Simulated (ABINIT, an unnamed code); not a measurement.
# A GW chain in ABINIT: BeTe (F-43m), part 3 of 3

Wanted: ground state, empty states, screening and self-energy for BeTe (F-43m).

ABINIT 10.8.3; PBE and many-body steps on it, plane waves. Known limits of the many-body steps: not at the basis limit; no spin-orbit coupling.

So far. Step 4 (Empty states on the mesh, 6×6×6 mesh, 112 bands): On this mesh the gap is 2.027 eV. Step 5 (Screening, 6×6×6 mesh, 102 bands, screening to 149.7 eV): Local fields lower ε∞ by 14 %.

## Step 6: Self-energy, 6×6×6 mesh, 102 bands, screening to 149.7 eV

The self-energy is evaluated for the states that the input lists, and the levels follow from it, in one-shot runs by the linearised quasiparticle equation.

This step: G0W0 on PBE, plane waves, norm-conserving pseudopotentials.

File run.abi:

```
acell 3*1.0 Angstrom
rprim 
  -0.000000000000 2.831458787600 2.831458787600
  2.831458787600 0.000000000000 2.831458787600
  2.831458787600 2.831458787600 0.000000000000
ntypat 2
znucl 4 52
natom 2
typat 1 2
xred 
  0.000000000000 0.000000000000 0.000000000000
  0.750000000000 0.750000000000 0.750000000000
pp_dirpath "pseudos"
pseudos "Be.upf, Te.upf"
ecut 49
ngkpt 6 6 6
nshiftk 1
shiftk 0 0 0
kptopt 1
chksymbreak 0
istwfk *1
occopt 1
irdwfk 1
optdriver 4
nband 102
gwcalctyp 0
ecutsigx 49
symsigma 1
nkptgw 2
kptgw 
  0.0000000000 0.0000000000 0.0000000000
  0.5000000000 0.5000000000 0.0000000000
bdgw 
  12 17
  13 16
ecuteps 5.5
irdscr 1
ppmodel 1
indata_prefix "in"
outdata_prefix "out"
tmpdata_prefix "tmp"
```

Started as:

```console
> OMP_NUM_THREADS=1 mpirun -n 8 abinit run.abi > log
```

Numbers of over 12 decimals in the logs are rounded to 6 here.

The program printed:

```text
.Version 10.8.3 of ABINIT. v10.8.2 released Aug 2026.

 Symmetries : space group F-4 3 m (#216); Bravais cF (face-center cubic)
[... echo of the input left out ...]
== DATASET  1 ==================================================================
-   mpi_nproc: 8, omp_nthreads: 1 (-1 if OMP is not activated)

--- !DatasetInfo
iteration_state: {dtset: 1, }
dimensions: {natom: 2, nkpt: 16, mband: 102, nsppol: 1, nspinor: 1, nspden: 1, mpw: 5040, }
cutoff_energies: {ecut:  49.0, pawecutdg:  -1.0, }
electrons: {nelect:   2.80000000E+01, charge:   0.00000000E+00, occopt:   1.00000000E+00, tsmear:   1.00000000E-02, }

 SIGMA: Calculation of the GW corrections

 Based on a program developped by R.W. Godby, V. Olevano, G. Onida, and L. Reining.
 Incorporated in ABINIT by V. Olevano, G.-M. Rignanese, and M. Torrent.
.Using double precision arithmetic ; gwpc =  8

[... cell and pseudopotentials left out ...]
--------------------------------------------------------------------------------

 ==== K-mesh for the wavefunctions ====
 Number of points in the irreducible wedge :    16
[... list of points left out ...]
 Together with 24 symmetry operations and time-reversal symmetry
 yields   216 points in the full Brillouin Zone.

 ==== Q-mesh for screening function ====
 Number of points in the irreducible wedge :    16
[... list of points left out ...]
 Together with 24 symmetry operations and time-reversal symmetry
 yields   216 points in the full Brillouin Zone.

 vcoul_init : cutoff-mode = AUXILIARY_FUNCTION
 q-points for optical limit:   1
     1)      0.000010    0.000020    0.000030
 setmesh: FFT mesh size selected  =    48x   48x   48
          total number of points  =       110592

 Number of electrons calculated from density =   28.0000; Expected =   28.0000
 average of density, n =  0.091390
 r_s =    1.3772
 omega_plasma =   29.1612 [eV]

 === KS Band Gaps ===
  >>>> For spin  1
   Minimum direct gap =   3.6438 [eV], located at k-point      :   0.0000  0.0000  0.0000
   Fundamental gap    =   2.0272 [eV], Top of valence bands at :   0.0000  0.0000  0.0000
                                       Bottom of conduction at :   0.5000  0.5000  0.0000
 SIGMA fundamental parameters:
 PLASMON POLE MODEL  1
 number of plane-waves for SigmaX                 5029
 number of plane-waves for SigmaC and W            169
 number of plane-waves for wavefunctions          5029
 number of bands                                   102
 number of independent spin polarizations            1
 number of spinorial components                      1
 number of k-points in IBZ                          16
 number of q-points in IBZ                          16
 number of symmetry operations                      24
 number of k-points in BZ                          216
 number of q-points in BZ                          216
 number of frequencies for dSigma/dE                 9
 frequency step for dSigma/dE [eV]                0.25
 number of omega for Sigma on real axis              0
 max omega for Sigma on real axis  [eV]           0.00
 zcut for avoiding poles [eV]                     0.10

 EPSILON^-1 parameters (SCR file):
 dimension of the eps^-1 matrix on file            169
 dimension of the eps^-1 matrix used               169
 number of plane-waves for wavefunctions          5029
 number of bands                                   102
 number of q-points in IBZ                          16
 number of frequencies                               2
 number of real frequencies                          1
 number of imag frequencies                          1

 matrix elements of self-energy operator (all in [eV])

 Perturbative Calculation

--- !SelfEnergy_ee
iteration_state: {dtset: 1, }
kpoint     : [   0.000,    0.000,    0.000, ]
spin       : 1
KS_gap     :    3.644
QP_gap     :    4.662
Delta_QP_KS:    1.018
data: !SigmaeeData |
     Band     E0 <VxcDFT>   SigX SigC(E0)      Z dSigC/dE  Sig(E)    E-E0       E
       12   5.603 -13.358 -15.092   0.890   0.805  -0.242 -14.037  -0.680   4.923
       13   5.603 -13.358 -15.092   0.890   0.805  -0.242 -14.037  -0.680   4.923
       14   5.603 -13.358 -15.092   0.890   0.805  -0.242 -14.037  -0.680   4.923
       15   9.247 -10.418  -5.939  -4.058   0.804  -0.244 -10.079   0.339   9.585
       16   9.247 -10.418  -5.939  -4.058   0.804  -0.244 -10.079   0.339   9.585
       17   9.247 -10.418  -5.939  -4.058   0.804  -0.244 -10.079   0.339   9.585

--- !SelfEnergy_ee
iteration_state: {dtset: 1, }
kpoint     : [   0.500,    0.500,    0.000, ]
spin       : 1
KS_gap     :    4.605
QP_gap     :    5.570
Delta_QP_KS:    0.965
data: !SigmaeeData |
     Band     E0 <VxcDFT>   SigX SigC(E0)      Z dSigC/dE  Sig(E)    E-E0       E
       13   3.025 -11.867 -14.660   1.673   0.791  -0.265 -12.753  -0.886   2.139
       14   3.025 -11.867 -14.660   1.673   0.791  -0.265 -12.753  -0.886   2.139
       15   7.630  -8.969  -5.172  -3.700   0.817  -0.223  -8.890   0.079   7.709
       16   8.313  -9.819  -5.887  -3.740   0.812  -0.232  -9.664   0.156   8.468

== END DATASET(S) ==============================================================
================================================================================

 -outvars: echo values of variables after computation  --------
           etotal      0.0000000000E+00
            nband         102
             nkpt          16
          spgroup         216
 [... the other variables as echoed above ...]

 Calculation completed.
```

Hardware: 8 MPI ranks of Arm Neoverse N1, shared host.

This step gave:

- G0W0 gap on the points computed: 2.786 eV
- starting gap on the mesh: 2.027 eV
- k of the valence top: 0, 0, 0
- k of the conduction bottom: 0.5, 0.5, 0
- Z at the valence top: 0.805
- Z at the conduction bottom: 0.817
- least direct G0W0 gap on the computed points: 4.662 eV

The gap on the mesh goes from 2.03 eV to 2.79 eV, a correction of +0.76 eV.

Limits: finite bands, cutoff and mesh; no spin-orbit coupling. v1 is the top filled band, c1 the lowest empty one. The levels before and after the correction (eV, zero at the valence-band top of each column):

```tsv
	conduction bottom	valence top
Kohn-Sham	2.03	0.00
G0W0	2.79	0.00
```

```tsv
	level	energy (eV)
Kohn-Sham	Γ v3-v1	0.000
Kohn-Sham	Γ c1-c3	3.644
Kohn-Sham	(0.5 0.5 0) v2-v1	-2.578
Kohn-Sham	(0.5 0.5 0) c1	2.027
Kohn-Sham	(0.5 0.5 0) c2	2.710
G0W0	Γ v3-v1	0.000
G0W0	Γ c1-c3	4.662
G0W0	(0.5 0.5 0) v2-v1	-2.784
G0W0	(0.5 0.5 0) c1	2.786
G0W0	(0.5 0.5 0) c2	3.545
```

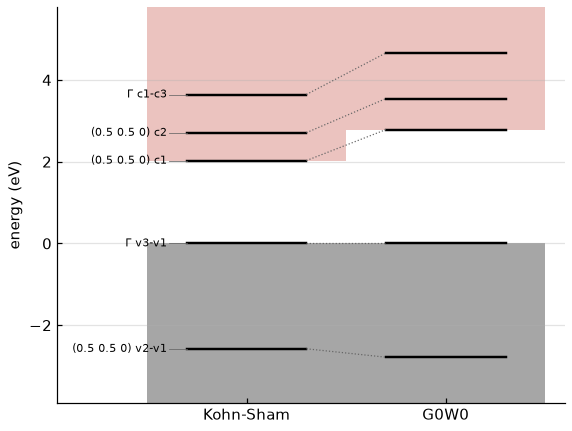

Levels before and after the correction. Shaded: valence and conduction bands.

## Step 8: What came out

| Item | Value |
| --- | --- |
| PBE gap | 2.03 eV, indirect |
| G0W0 gap on the mesh | 2.79 eV |
| GW settings | 6×6×6 mesh, 102 bands, screening to 149.7 eV, Godby-Needs plasmon pole |
| known limits | not at the basis limit; no spin-orbit coupling |

G0W0 moves the gap on the mesh from 2.03 eV to 2.79 eV (+0.76 eV), with Z of 0.81 and 0.82 at the edges. Local fields lower the RPA ε∞ on this mesh from 8.48 to 7.33. Only 2 of the mesh's irreducible points were corrected, so a valley elsewhere could overtake. The dearest step here is «screening». Against experiment, by G0W0@PBE: the gap of 2.79 eV lies +0.09 eV from the measured 2.7 eV (indirect, quoted 1997); the gap of 2.79 eV lies −0.01 eV from the measured 2.8 eV (indirect, quoted 1997). The calculation has static nuclei and no excitons; a measured gap holds zero-point and thermal motion, which mostly lowers it. With atoms this heavy the missing spin-orbit coupling can matter too. Bands and cutoff are finite, so the gap is not at the basis limit. The miss can reach some tenths of an eV and take either sign; the mesh is an error of its own. In the G0W0 run levels were corrected at 2 k points alone, so a gap called «on the mesh» is the least over those, and an edge elsewhere would be missed.

[Paths, hosts, dates, memory and timing lines, banners, echoed tables and standing remarks are left out of the program output.]

[Logs are printed without paths, hosts, clocks, repeated set-up lines and the standing remarks that a program may print on its own settings, such as how far it seeks lower states.]

[Runs of the session that timed out or met a known fault of the program may be left out.]

[Hosts, paths, dates, database ids (printed as entryN), source tags and the programs' standing remarks are cut or masked in the printed files.]

[G0W0 gaps are taken among the corrected bands and points alone; a level outside them can change the order at an edge.]

[Where the unnamed code stands beside ABINIT at settings called matched, ABINIT's density can come from a denser mesh and the files from another edition; pairs whose starting gaps differed by over 0.03 eV were left out, so agreement reads better than it is.]
